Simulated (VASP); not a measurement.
# Electron bands of ZnSe, by element

Stilleite (ZnSe) in the cubic space group F4̄3m; a = 5.668 Å. An LDA calculation with spin–orbit coupling by VASP (a plane-wave cutoff of 350 eV and 6 × 6 × 6 k-points). The size of the dots shows how much of each state lies on each element, as shares of the weight projected on atoms.

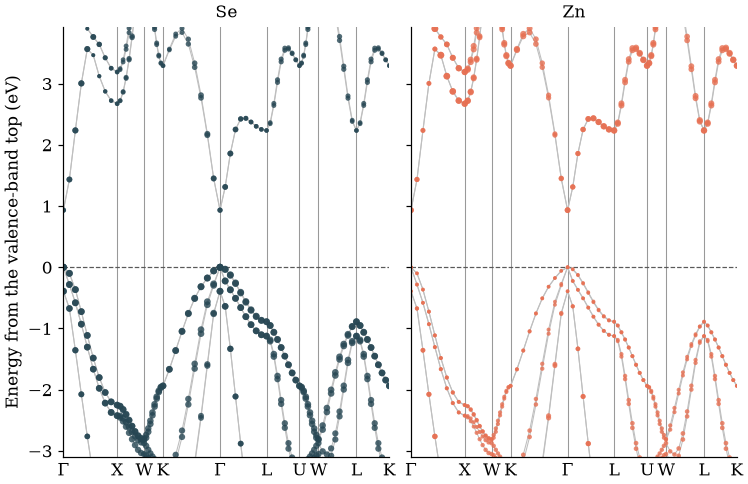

At the valence-band top, at Γ, 79 % of the weight lies on Se and 21 % on Zn. At the conduction-band bottom, at Γ, 55 % of the weight lies on Zn and 45 % on Se. Both band edges lie at Γ on this path. The gap is 0.93 eV and direct on this path, to within 0.01 eV. LDA as a rule gives too small a gap, so the measured one is probably larger.

The run (VASP, SCF and bands, LDA, spin-orbit, ZnSe, 2 atoms, k-mesh 6×6×6, cutoff 350 eV) took 12 s on 4 MPI ranks of Intel Xeon 6975P-C (Granite Rapids), shared host.
